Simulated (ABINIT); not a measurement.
# Electron bands of Ca₂Pb

Ca₂Pb (space group Fm3̄m, No. 225), with a = 7.603 Å. These bands were taken from an LDA calculation by ABINIT (a plane-wave cutoff of 871 eV). Dots are the computed points. Zero is the top of the valence band.

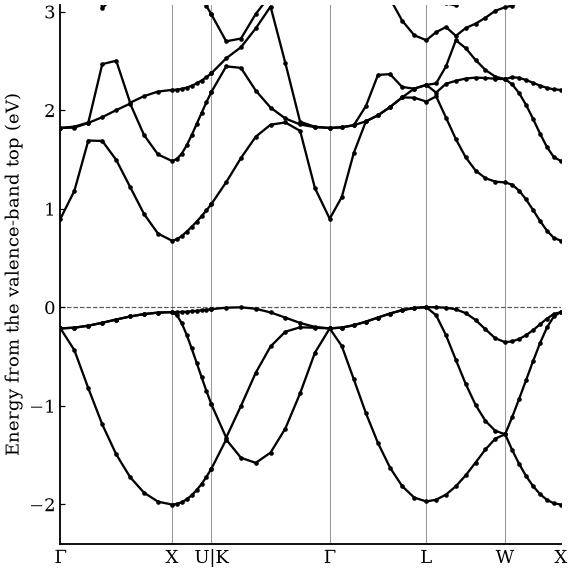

On the lines shown, the highest filled state is at L, the lowest empty one at X. The gap between them is 0.67 eV and indirect; the smallest vertical gap is 0.72 eV, at X. Another maximum, between K and Γ (about 25 % of the way from K), lies only 1 meV lower. The top valence bands (3 of them) reach down to −2.0 eV. No spin–orbit coupling is included, which for Pb changes the bands noticeably. The structure is taken as given: this run doesn't tell whether it is the form that the compound takes at room conditions.

Measured cost of this study's runs, whether or not they are used above (ABINIT, LDA, Ca2Pb, 3 atoms, cutoff 32 Ha), all on 4 MPI ranks of Intel Xeon Platinum 8488C (Sapphire Rapids), shared host:

| run | k-mesh | wall time |
| --- | --- | --- |
| SCF | 6×6×6 | 30 s |
| bands | – | 97 s |

Each time is that of one step. Some steps read the files of earlier runs, which need not all be listed here.
